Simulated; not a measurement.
## V_Si-H (−1) in a 72-atom cell of SiO2 (P3_121)

Aim: the structure, spin and electronic states of V_Si-H in SiO2 (P3_121) with charge −1. The model is a cell of 72 host atoms with 1 Si taken out and 1 H put in.

Program: an electronic-structure code. Level of theory: plane-wave PAW DFT, r2SCAN and HSE06; relaxation of a defect supercell at fixed charge in a uniform background. Results are calculated unless marked as measured.

### 1. Starting point

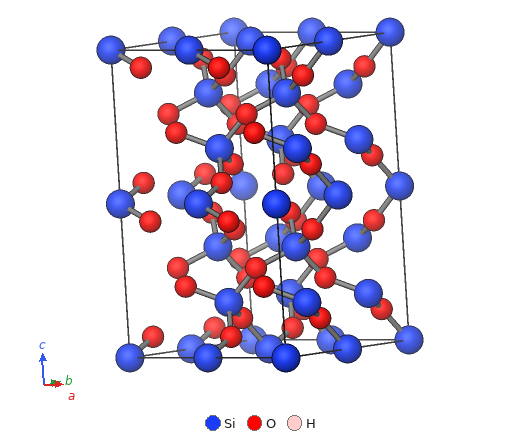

The cell as given, slightly off an axis (silicon blue, oxygen red, hydrogen pink). Bonds to atoms that aren't drawn are left out. H lies hidden behind other atoms in this view. Some periodic images of atoms are drawn too.

The cell holds 72 atoms: 23 Si, 48 O and 1 H. Cell: a = 9.842 Å, b = 9.842 Å, c = 10.833 Å, α = 90.0°, β = 90.0°, γ = 120.0°. It derives from SiO2 (space group P3_121). Nearest the centre at fractional (0.266, 0.266, 0.500): H72 at 0.61 Å, O9 at 1.61 Å, O13 at 1.61 Å, O4 at 1.62 Å, O15 at 1.62 Å, Si11 at 3.06 Å, Si2 at 3.06 Å, Si29 at 3.06 Å. The cell carries charge −1.

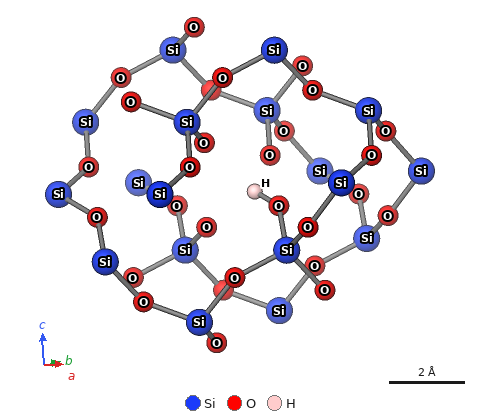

The atoms within 5 Å of the centre.

Coordinates:

```xyz
72
Lattice="9.8422 0.0000 0.0000 -4.9211 8.5236 0.0000 0.0000 0.0000 10.8331" Properties=species:S:1:pos:R:3 pbc="T T T"
Si    1.3066    2.2631    0.0000
Si   -1.1539    1.9987    3.6110
Si    2.3079    0.0000    1.8055
O     0.3072    1.7610    4.2497
O     0.7818    3.6474    0.6387
O    -1.0891    3.1152    2.4442
O     1.3715    1.1466    1.1668
O     3.2424    0.6144    2.9723
O     2.7678    2.5008    4.7778
Si   -1.1539    1.9987    9.0276
Si    2.3079    0.0000    7.2220
O     0.3072    1.7610    9.6663
O     0.7818    3.6474    6.0552
O    -1.0891    3.1152    7.8608
O     1.3715    1.1466    6.5833
O     3.2424    0.6144    8.3889
O     2.7678    2.5008   10.1944
Si   -1.1539    6.5249    0.0000
Si   -3.6145    6.2605    3.6110
Si   -0.1527    4.2618    1.8055
O    -2.1533    6.0228    4.2497
O    -1.6787    7.9092    0.6387
O    -3.5496    7.3770    2.4442
O    -1.0891    5.4084    1.1668
O     0.7818    4.8762    2.9723
O     0.3072    6.7626    4.7778
Si   -1.1539    6.5249    5.4165
Si   -3.6145    6.2605    9.0276
Si   -0.1527    4.2618    7.2220
O    -2.1533    6.0228    9.6663
O    -1.6787    7.9092    6.0552
O    -3.5496    7.3770    7.8608
O    -1.0891    5.4084    6.5833
O     0.7818    4.8762    8.3889
O     0.3072    6.7626   10.1944
Si    6.2277    2.2631    0.0000
Si    3.7672    1.9987    3.6110
Si    7.2290    0.0000    1.8055
O     5.2283    1.7610    4.2497
O     5.7029    3.6474    0.6387
O     3.8320    3.1152    2.4442
O     6.2926    1.1466    1.1668
O     8.1635    0.6144    2.9723
O     7.6889    2.5008    4.7778
Si    6.2277    2.2631    5.4165
Si    3.7672    1.9987    9.0276
Si    7.2290    0.0000    7.2220
O     5.2283    1.7610    9.6663
O     5.7029    3.6474    6.0552
O     3.8320    3.1152    7.8608
O     6.2926    1.1466    6.5833
O     8.1635    0.6144    8.3889
O     7.6889    2.5008   10.1944
Si    3.7672    6.5249    0.0000
Si    1.3066    6.2605    3.6110
Si    4.7684    4.2618    1.8055
O     2.7678    6.0228    4.2497
O     3.2424    7.9092    0.6387
O     1.3715    7.3770    2.4442
O     3.8320    5.4084    1.1668
O     5.7029    4.8762    2.9723
O     5.2283    6.7626    4.7778
Si    3.7672    6.5249    5.4165
Si    1.3066    6.2605    9.0276
Si    4.7684    4.2618    7.2220
O     2.7678    6.0228    9.6663
O     3.2424    7.9092    6.0552
O     1.3715    7.3770    7.8608
O     3.8320    5.4084    6.5833
O     5.7029    4.8762    8.3889
O     5.2283    6.7626   10.1944
H     1.8617    2.3532    5.1734
```

Screening for the image-charge correction: ε∞ = (2.49, 2.49, 2.52), ε0 = (4.64, 4.64, 4.86), computed on the host (DFPT, PBEsol, on the r2SCAN cell), and a cell off the functional's own equilibrium shifts the ionic part.

The cell's shortest repeat is 9.8 Å.

The run is spin-polarised, with the moment locked to 2 μB.

### 2. Geometry, r2SCAN

Each atom starts 0.05 Å or so off its site in a random direction. Forces are taken at one point at (¼, ¼, ¼). The cell holds 1 electron more than the neutral one, with a uniform background that keeps it neutral on the whole. The moment is locked at 2 μB to get this spin state; other moments, where tried, are runs of their own.

qm1_M2.relax/input.yaml

```yaml
crystal:
  lattice:
    - [4.92110207, 0.0, 0.0]
    - [-2.46055103, 4.2617994, 0.0]
    - [0.0, 0.0, 5.41653476]
  atoms:
    - { symbol: Si, position: [0.531029, 0.531029, 0.0] }
    - { symbol: Si, position: [0.0, 0.468971, 0.666667] }
    - { symbol: Si, position: [0.468971, 0.0, 0.333333] }
    - { symbol: O, position: [0.269038, 0.413213, 0.784584] }
    - { symbol: O, position: [0.586787, 0.855825, 0.117918] }
    - { symbol: O, position: [0.144175, 0.730962, 0.451251] }
    - { symbol: O, position: [0.413213, 0.269038, 0.215416] }
    - { symbol: O, position: [0.730962, 0.144175, 0.548749] }
    - { symbol: O, position: [0.855825, 0.586787, 0.882082] }
  supercell: [2, 2, 2]
  defects:
    - { vacancy: 9 }
    - { interstitial: { symbol: H, position: [0.327192, 0.276084, 0.477557] } }
total_charge: -1
basis:
  ecutwfc: 500
  xc_grid: 2
hamiltonian:
  xc: r2scan
  pseudopotentials: { kind: paw, paw: { folder: soft_1 } }
kpoints:
  mp_grid: { grid: [1, 1, 1], shift: [0.25, 0.25, 0.25] }
magnetization:
  spin_polarized: true
  initial_magnetization: 2
  spin_locking: { lock_magnetization: hard }
scf:
  occupations: { method: fixed }
  max_iter: 80
output:
  forces: true
  charged_corrections:
    epsilon: [2.49, 2.49, 2.52]
    static_epsilon: [4.64, 4.64, 4.86]
    defect_position: [0.265514, 0.265514, 0.5]
relax:
  f_tol: 0.02
  max_steps: 60
  random_displacement: { amplitude: 0.05, seed: 6449 }
checkpoint:
  write: "../qm1_M2.relax.run"
  compress: false
  write_wavefunctions: true
  write_every: 100000
```

The run is started by

```
$ dft run input.yaml --threads 4 --pin off --max-ram 14131MiB --backend cpu --events-out ev --progress --plain --runs-dir out
```

Numbers of over 12 decimals in the logs are rounded to 6 here.

What it wrote:

```text
[... repeated set-up lines and file paths are left out, and long positions are rounded to six places ...]
Warning: This run holds its total moment fixed (magnetization.spin_locking.lock_magnetization: hard) and mixes its density by anderson or broyden (scf.mixing.algorithm, typed or taken by auto). [...]
Engine: dft, aarch64-unknown-linux-gnu
Pseudopotentials: kind: paw
Pseudopotential: Si, paw, valence charge 4, recommended cutoff 500 eV (meta_gga), soft_1/Si.paw
Pseudopotential: O, paw, valence charge 6, recommended cutoff 500 eV (meta_gga), soft_1/O.paw
Pseudopotential: H, paw, valence charge 1, recommended cutoff 500 eV (meta_gga), soft_1/H.paw
Functional definition: r2SCAN
  parameter k0 = 0.174
  parameter k1 = 0.065
  parameter a1 = 4.9479
  exchange = r2scan_x(k0 = k0, k1 = k1, a1 = a1)
  correlation = r2scan_c
Crystal: 72 atoms, lattice volume = 908.797 Å³
Basis set: ecut = 500 eV, 23025 PW (Γ), exchange–correlation on 144×144×160 points (8 copies of the dense FFT grid, shifted against one another)
Bands: 264, of which v1, the nominal top of the filled ones, is band 191 counted from 1 (190 counted from 0)
Symmetry: 1 space group operations
k-points: 1
Non-local potential: Si, projectors of the file, l = 0: 2, l = 1: 2, l = 2: 1
Non-local potential: O, projectors of the file, l = 0: 2, l = 1: 2, l = 2: 1
Non-local potential: H, projectors of the file, l = 0: 2, l = 1: 1
PAW form: soft (Blöchl's): semilocal exchange-correlation on the pseudo side does not see the compensation charge
PAW frozen core: Si, regenerated for the run's functional (the file was generated under x = pbe(κ = 0.804, μ = 0.219515), c = pbe(β = 0.066725))
PAW frozen core: O, regenerated for the run's functional (the file was generated under x = pbe(κ = 0.804, μ = 0.219515), c = pbe(β = 0.066725))
PAW one-centre angular grid: Si, 302 points (default); XC on 160 Gauss nodes
PAW one-centre angular grid: O, 302 points (default); XC on 160 Gauss nodes
PAW one-centre angular grid: H, 302 points (default); XC on 160 Gauss nodes
Initial density: superposition of atomic densities (chi_scale 0.1, normalization cell, long waves kept (reshape's long-wave potential 0.26 eV rms))
Starting moments: Σ|m| = 2 μB on 72 of 72 sites
Initial wavefunctions: pseudopotential atomic-orbital guess
Functional: x = r2scan, c = r2scan; τ floored in thin density (d = 2e-4 eV/Å³)
SCF iter   1: F=—  HF=-42103.747239 eV  |F-HF|=—  |Δ(HF+E_count)|=         —  Δρ=6.60e-2 (↑6.31e-2 ↓6.60e-2)  dr2=1.33e2  dr2_τ=4.04e0  dr2_m=1.59e0  M=2.000 μB ∫|m|=2.101 μB  β_m=1.20  ethr=3.10e-3  ⟨swp⟩=5.0  Hψ=1720  notcnv=0  defer=140
preconditioner: auto → Resta (q_TF=auto, 2.361 Å⁻¹)  ε∞=2.6  [insulator: Δε(μ)=0.315 eV  Ē_g=18.977 eV  n_scr=212 (ndim 8)  ℏωp=24.1 eV  f_vac=0.007  ε∞_Penn≈2.6]
spin=Collinear: Resta preconditioning applied to the charge; magnetization (m = ρ↑ − ρ↓) channel mixes plain (no charge-response kernel on spin).
SCF iter   2: F=—  HF=-42079.499061 eV  |F-HF|=—  |Δ(HF+E_count)|=    2.42e1  Δρ=3.71e-2 (↑3.14e-2 ↓3.71e-2)  dr2=3.58e1  dr2_τ=5.36e-1  dr2_m=1.08e0  M=2.000 μB ∫|m|=2.210 μB  β_m=1.20  ethr=3.10e-3  ⟨swp⟩=3.0  Hψ=937  notcnv=0  defer=141  κ⁻¹=1.0e0(r=1)
SCF iter   3: F=—  HF=-42077.421986 eV  |F-HF|=—  |Δ(HF+E_count)|=    2.08e0  Δρ=1.91e-2 (↑1.91e-2 ↓1.84e-2)  dr2=7.79e0  dr2_τ=1.44e-1  dr2_m=2.48e-1  M=2.000 μB ∫|m|=2.258 μB  β_m=1.20  ethr=3.10e-3  ⟨swp⟩=3.0  Hψ=813  notcnv=0  defer=142  κ⁻¹=2.0e-1(r=2)
SCF iter   4: F=—  HF=-42079.119670 eV  |F-HF|=—  |Δ(HF+E_count)|=    1.70e0  Δρ=2.90e-2 (↑1.20e-2 ↓2.90e-2)  dr2=1.26e1  dr2_τ=2.76e-1  dr2_m=1.41e0  M=2.000 μB ∫|m|=2.361 μB  β_m=1.20  ethr=2.04e-3  ⟨swp⟩=2.5  Hψ=767  notcnv=0  defer=142  κ⁻¹=5.1e-2(r=3)
SCF iter   5: F=—  HF=-42078.725520 eV  |F-HF|=—  |Δ(HF+E_count)|=   3.94e-1  Δρ=1.23e-2 (↑1.10e-2 ↓1.23e-2)  dr2=2.55e0  dr2_τ=5.18e-2  dr2_m=5.22e-2  M=2.000 μB ∫|m|=2.198 μB  β_m=1.20  ethr=2.04e-3  ⟨swp⟩=2.0  Hψ=762  notcnv=0  defer=141  κ⁻¹=7.3e-3(r=4)
SCF iter   6: F=—  HF=-42079.098170 eV  |F-HF|=—  |Δ(HF+E_count)|=   3.73e-1  Δρ=1.04e-2 (↑5.32e-3 ↓1.04e-2)  dr2=1.45e0  dr2_τ=4.03e-2  dr2_m=1.87e-1  M=2.000 μB ∫|m|=2.214 μB  β_m=1.20  ethr=6.67e-4  ⟨swp⟩=3.0  Hψ=848  notcnv=0  defer=142  κ⁻¹=4.7e-3(r=5)
SCF iter   7: F=—  HF=-42079.157908 eV  |F-HF|=—  |Δ(HF+E_count)|=   5.97e-2  Δρ=6.33e-3 (↑2.79e-3 ↓6.33e-3)  dr2=6.44e-1  dr2_τ=1.27e-2  dr2_m=6.49e-2  M=2.000 μB ∫|m|=2.183 μB  β_m=1.20  ethr=3.79e-4  ⟨swp⟩=2.0  Hψ=688  notcnv=0  defer=142  κ⁻¹=1.4e-3(r=6)
SCF iter   8: F=—  HF=-42079.181238 eV  |F-HF|=—  |Δ(HF+E_count)|=   2.33e-2  Δρ=4.46e-3 (↑1.09e-3 ↓4.46e-3)  dr2=2.54e-1  dr2_τ=6.57e-3  dr2_m=4.17e-2  M=2.000 μB ∫|m|=2.183 μB  β_m=1.20  ethr=1.69e-4  ⟨swp⟩=2.5  Hψ=840  notcnv=0  defer=142  κ⁻¹=7.3e-4(r=7)
SCF iter   9: F=—  HF=-42079.180817 eV  |F-HF|=—  |Δ(HF+E_count)|=   4.21e-4  Δρ=1.85e-3 (↑6.76e-4 ↓1.85e-3)  dr2=5.08e-2  dr2_τ=9.07e-4  dr2_m=6.37e-3  M=2.000 μB ∫|m|=2.178 μB  β_m=1.20  ethr=6.65e-5  ⟨swp⟩=2.0  Hψ=688  notcnv=0  defer=142  κ⁻¹=6.6e-5(r=8)
SCF iter  10: F=—  HF=-42079.181747 eV  |F-HF|=—  |Δ(HF+E_count)|=   9.30e-4  Δρ=7.93e-4 (↑4.76e-4 ↓7.93e-4)  dr2=1.08e-2  dr2_τ=1.72e-4  dr2_m=8.03e-4  M=2.000 μB ∫|m|=2.177 μB  β_m=1.20  ethr=1.33e-5  ⟨swp⟩=3.0  Hψ=698  notcnv=0  defer=142  κ⁻¹=2.9e-5(r=8)
SCF iter  11: F=—  HF=-42079.185048 eV  |F-HF|=—  |Δ(HF+E_count)|=   3.30e-3  Δρ=5.96e-4 (↑2.36e-4 ↓5.96e-4)  dr2=3.97e-3  dr2_τ=6.76e-5  dr2_m=5.07e-4  M=2.000 μB ∫|m|=2.178 μB  β_m=1.20  ethr=2.83e-6  ⟨swp⟩=2.5  Hψ=768  notcnv=0  defer=142  κ⁻¹=1.6e-5(r=8)
SCF iter  12: F=—  HF=-42079.186590 eV  |F-HF|=—  |Δ(HF+E_count)|=   1.54e-3  Δρ=4.56e-4 (↑1.87e-4 ↓4.56e-4)  dr2=2.63e-3  dr2_τ=3.09e-5  dr2_m=2.70e-4  M=2.000 μB ∫|m|=2.178 μB  β_m=1.20  ethr=1.04e-6  ⟨swp⟩=2.5  Hψ=756  notcnv=0  defer=142  κ⁻¹=8.7e-6(r=8)
SCF iter  13: F=—  HF=-42079.186964 eV  |F-HF|=—  |Δ(HF+E_count)|=   3.74e-4  Δρ=3.18e-4 (↑1.52e-4 ↓3.18e-4)  dr2=1.13e-3  dr2_τ=8.85e-6  dr2_m=9.85e-5  M=2.000 μB ∫|m|=2.177 μB  β_m=1.20  ethr=6.89e-7  ⟨swp⟩=2.0  Hψ=687  notcnv=0  defer=142  κ⁻¹=6.2e-6(r=8)
SCF iter  14: F=—  HF=-42079.187301 eV  |F-HF|=—  |Δ(HF+E_count)|=   3.38e-4  Δρ=2.49e-4 (↑1.34e-4 ↓2.49e-4)  dr2=6.81e-4  dr2_τ=5.48e-6  dr2_m=4.93e-5  M=2.000 μB ∫|m|=2.178 μB  β_m=1.20  ethr=2.95e-7  ⟨swp⟩=3.0  Hψ=694  notcnv=0  defer=142  κ⁻¹=1.0e-5(r=8)
SCF iter  15: F=—  HF=-42079.187724 eV  |F-HF|=—  |Δ(HF+E_count)|=   4.22e-4  Δρ=1.47e-4 (↑9.34e-5 ↓1.47e-4)  dr2=2.08e-4  dr2_τ=1.83e-6  dr2_m=1.03e-5  M=2.000 μB ∫|m|=2.178 μB  β_m=1.20  ethr=1.78e-7  ⟨swp⟩=3.5  Hψ=761  notcnv=0  defer=142  κ⁻¹=4.8e-6(r=8)
[...]
SCF iter   4: F=—  HF=-42082.853692 eV  |F-HF|=—  |Δ(HF+E_count)|=   4.66e-7  Δρ=4.86e-5 (↑4.86e-5 ↓4.13e-5)  dr2=3.37e-5  dr2_τ=8.51e-7  dr2_m=9.36e-7  M=2.000 μB ∫|m|=2.204 μB  β_m=1.20  ethr=1.04e-7  ⟨swp⟩=2.0  Hψ=689  notcnv=0  defer=136  κ⁻¹=4.0e-3(r=3)
SCF iter   5: F=—  HF=-42082.854449 eV  |F-HF|=—  |Δ(HF+E_count)|=   7.57e-4  Δρ=2.36e-5 (↑2.05e-5 ↓2.36e-5)  dr2=9.33e-6  dr2_τ=1.93e-7  dr2_m=2.39e-7  M=2.000 μB ∫|m|=2.204 μB  β_m=1.20  ethr=8.82e-9  ⟨swp⟩=2.0  Hψ=686  notcnv=0  defer=136  κ⁻¹=1.4e-3(r=4)
SCF iter   6: F=—  HF=-42082.854450 eV  |F-HF|=—  |Δ(HF+E_count)|=   1.63e-6  Δρ=1.35e-5 (↑1.35e-5 ↓1.31e-5)  dr2=3.05e-6  dr2_τ=7.38e-8  dr2_m=8.37e-8  M=2.000 μB ∫|m|=2.204 μB  β_m=1.20  ethr=2.44e-9  ⟨swp⟩=2.0  Hψ=685  notcnv=0  defer=136  κ⁻¹=6.6e-4(r=5)
SCF iter   7: F=—  HF=-42082.854451 eV  |F-HF|=—  |Δ(HF+E_count)|=   1.00e-6  Δρ=9.67e-6 (↑6.19e-6 ↓9.67e-6)  dr2=1.53e-6  dr2_τ=3.22e-8  dr2_m=9.01e-8  M=2.000 μB ∫|m|=2.204 μB  β_m=1.20  ethr=7.99e-10  ⟨swp⟩=2.0  Hψ=686  notcnv=0  defer=136  κ⁻¹=7.9e-5(r=6)
SCF iter   8: F=—  HF=-42082.854451 eV  |F-HF|=—  |Δ(HF+E_count)|=   1.32e-7  Δρ=4.88e-6 (↑3.98e-6 ↓4.88e-6)  dr2=3.73e-7  dr2_τ=1.27e-8  dr2_m=3.57e-8  M=2.000 μB ∫|m|=2.204 μB  β_m=1.20  ethr=4.01e-10  ⟨swp⟩=3.0  Hψ=687  notcnv=0  defer=136  κ⁻¹=5.1e-5(r=7)
SCF iter   9: F=—  HF=-42082.854452 eV  |F-HF|=—  |Δ(HF+E_count)|=   1.62e-7  Δρ=3.02e-6 (↑1.89e-6 ↓3.02e-6)  dr2=1.47e-7  dr2_τ=3.32e-9  dr2_m=1.27e-8  M=2.000 μB ∫|m|=2.204 μB  β_m=1.20  ethr=9.76e-11  ⟨swp⟩=2.0  Hψ=686  notcnv=0  defer=136  κ⁻¹=8.7e-6(r=8)
SCF iter  10: F=-42082.854452 eV  HF=-42082.854452 eV  |F-HF|=2.36e-8  |Δ(HF+E_count)|=   3.74e-8  Δρ=1.32e-6 (↑1.27e-6 ↓1.32e-6)  dr2=3.52e-8  dr2_τ=6.97e-10  dr2_m=4.87e-10  M=2.000 μB ∫|m|=2.204 μB  ethr=2.62e-11  ⟨swp⟩=4.5  Hψ=1378  notcnv=0
SCF 14 converged in 10 iterations: F = -42082.854452 eV  dr2 = 3.52e-8
relax step  14: F+E_penalty+E_count = -42082.85445171 eV  Δ(F+E_penalty+E_count) = -1.113e-3 eV  max|allowed force component| = 1.188e-2 eV/Å  Δτ_max = 0.0117 Å  (10 SCF iters, accepted)
NSCF: frozen V_eff on 1 k-points
the band table was solved once a step of the walk had ended and its energy, with any forces and stress, was formed, with the checks that follow a solve (2860 applications of the Hamiltonian). They found nothing against the state; [...]
iter 1 solved again at ethr=9.23e-12 eV; its pass at ethr=3.10e-3 eV (dr2=3.52e-8 eV) is discarded
SCF iter   1: F=—  HF=-42082.854452 eV  |F-HF|=—  |Δ(HF+E_count)|=         —  Δρ=1.32e-6 (↑1.27e-6 ↓1.32e-6)  dr2=3.52e-8  dr2_τ=6.97e-10  dr2_m=4.86e-10  M=2.000 μB ∫|m|=2.204 μB  β_m=1.20  ethr=9.23e-12  ⟨swp⟩=1.0  Hψ=1468  notcnv=0
SCF iter   2: F=-42082.854452 eV  HF=-42082.854452 eV  |F-HF|=1.58e-8  |Δ(HF+E_count)|=   1.21e-8  Δρ=1.08e-6 (↑9.31e-7 ↓1.08e-6)  dr2=2.08e-8  dr2_τ=3.94e-10  dr2_m=3.08e-10  M=2.000 μB ∫|m|=2.204 μB  ethr=9.22e-12  ⟨swp⟩=2.5  Hψ=922  notcnv=0
SCF 15 converged in 2 iterations: F = -42082.854452 eV  dr2 = 2.08e-8
NSCF: frozen V_eff on 1 k-points
the band table was solved once a step of the walk had ended and its energy, with any forces and stress, was formed, with the checks that follow a solve (1840 applications of the Hamiltonian). They found nothing against the state; [...]
SCF converged after 2 iterations
Stability not checked: this state was not tested for a lower state beside it, because the mixer in use, unlike msr1, does not test its closes by its own steps (another_mixer; see scf.mixing.algorithm and scf.lower_state_search)
Magnetization: 2.0000 μB (192.0000 up, 190.0000 down)
Absolute magnetization: 2.2048 μB (∫|ρ↑−ρ↓|, with the PAW one-centre terms)
Spin contamination: 0.0129 ħ² per cell (⟨S²⟩ above its minimum at these occupations)
Per-site moments (μB) at R_I (Å): [(-6.659715949186075e-6, 0.663768), (-0.000516325, 0.665051), (-2.3140651006246928e-6, 0.664082), [... 69 left out ...]
Free energy (F): -42082.854452 eV
Harris-Foulkes:  -42082.854452 eV  (|F-HF|=1.58e-8)
Internal energy: -42082.854452 eV  (E = F + TS)
E sigma→0 (E₀):  -42082.854452 eV
Fermi energy:    2.998370 (↑ 2.661715, ↓ 2.998370) eV
--- Per-component energies (eV) ---
  E_band       = -1988.215412
  E_kinetic    = 9361.809556
  E_local      = -23417.111477  (includes V_loc(G=0)·N_el)
  E_nonlocal   = 2974.437934
  E_hartree    = 8578.237689
  E_xc         = -4679.775859
  E_vxc        = -6187.613435  (∫ρ·V_xc dr)
  E_paw        = -19883.177746  (= ΣΔE_a)
  E_vpaw       = -2264.465158  (= ΣTr[D̂ρ^β])
  E_aug_tail   = 0.013442  (compensation charges beyond the density's cutoff)
  E_vtau       = 388.238041  (kinetic-family band-sum trace: ∫τ·v_τ [+ j·A + Jᵃ·Aᵃ] dr)
  E_ewald      = -15013.996856
  E_core_change = -3.291135  (= ΣΔE_core)
  E_smearing   = -0.000000  (= −TS)
  E_closure    = -0.000000  (closes the sum)
  E_deformation_potential = -11.607853  (in the stress; not in F)
  Σ components = -42082.854452   (vs F -42082.854452, Δ=0.00e0)
--- Forces (eV/Å), atoms counted from 1 ---
  atom   1  Si    -0.00135714    -0.00495810     0.00136976
  atom   2  Si    -0.00190488     0.01009880    -0.00100119
  [... 1 atom left out ...]
  atom   4  O     -0.00066391    -0.00627141    -0.00008522
  [... 4 atoms left out ...]
  atom   9  O      0.00100283    -0.00045587    -0.00603782
  [... 1 atom left out ...]
  atom  11  Si     0.00323780    -0.01005408    -0.00102176
  [... 1 atom left out ...]
  atom  13  O     -0.00523199     0.00872730     0.00410602
  [... 1 atom left out ...]
  atom  15  O      0.00033795    -0.00220294     0.00013292
  [... 13 atoms left out ...]
  atom  29  Si     0.01089124    -0.00692093    -0.00861849
  [... 7 atoms left out ...]
  atom  37  Si    -0.00009714    -0.00308564     0.00492730
  [... 6 atoms left out ...]
  atom  44  O     -0.00680049    -0.01152015     0.00401967
  [... 27 atoms left out ...]
  atom  72  H      0.00593726    -0.00053158     0.00053520
  max |Σ_I F_I| component: 1.91e-3 eV/Å
--- Charged-cell corrections in eV (Makov–Payne, q = -1.000 e, ε = [4.640, 4.640, 4.860]) ---
  F (periodic)     = -42082.854452  (uncorrected; the corrections below are reported, never added to it)
  E_corr1          = +0.447975  (monopole, q²α_M/2ε̄L, of the cell on which ε is isotropic)
  F Makov-Payne    = -42082.406477  (F + E_corr1; no measured alignment; for a localised charge, not one spread in a band: unchecked)
  no potential alignment in this run, which stands beside a crystal: run the host's input off dft write-host-input, and read the two finished runs by dft place-levels (neither reads a slab, a wire or a sheet, whose cell leaves a vacuum)
--- Band table (eV) ---
  k-point 0 ↑: bands = ["-18.4815", "-18.3515", "-18.3146", "-18.2500", [... 256 left out ...] "14.7654", "14.7890", "14.8717", "14.9085"]
  k-point 0 ↓: bands = ["-18.4779", "-18.3390", "-18.3131", "-18.2480", [... 256 left out ...] "14.7844", "14.8311", "14.8845", "14.9260"]
--- Relaxed structure (14 steps of the walk, 13 accepted, 0 SCFs on fresh bases) ---
  F+E_penalty+E_count = -42082.85445171 eV   max|allowed force component| = 1.188e-2 eV/Å
  atoms:
    - { symbol: Si, position: [0.260384, 0.261862, -0.000835] }
    - { symbol: Si, position: [0.014846, 0.237222, 0.348406] }
    [... 1 atom left out ...]
    - { symbol: O, position: [0.142154, 0.204315, 0.414884] }
    [... 4 atoms left out ...]
    - { symbol: O, position: [0.462700, 0.312623, 0.452433] }
    [... 1 atom left out ...]
    - { symbol: Si, position: [0.227100, -0.003437, 0.668241] }
    [... 1 atom left out ...]
    - { symbol: O, position: [0.284963, 0.443120, 0.522866] }
    [... 1 atom left out ...]
    - { symbol: O, position: [0.202608, 0.145059, 0.635364] }
    [... 13 atoms left out ...]
    - { symbol: Si, position: [0.233986, 0.495364, 0.646396] }
    [... 7 atoms left out ...]
    - { symbol: Si, position: [0.501571, 0.239199, 0.336306] }
    [... 6 atoms left out ...]
    - { symbol: O, position: [0.927243, 0.292670, 0.445386] }
    [... 27 atoms left out ...]
    - { symbol: H, position: [0.376810, 0.334386, 0.465837] }
```

Run time: 10 min. Hardware: 4 threads of Arm Neoverse V2, shared host; peak memory 3.6 GiB; 41 min of CPU time.

(Continued in part 2 of 2.)

[Logs are printed without paths, hosts, clocks, repeated set-up lines and the standing remarks that a program may print on its own settings, such as how far it seeks lower states.]

[Hosts, paths, dates, database ids (printed as entryN), source tags and the programs' standing remarks are cut or masked in the printed files.]

[A defect's name tells the site on which it was built; relaxed atoms can leave that site.]

[For some hosts the program warned that the k-mesh of the response run may be too coarse for force constants and the static dielectric constant; such warnings are not shown here.]
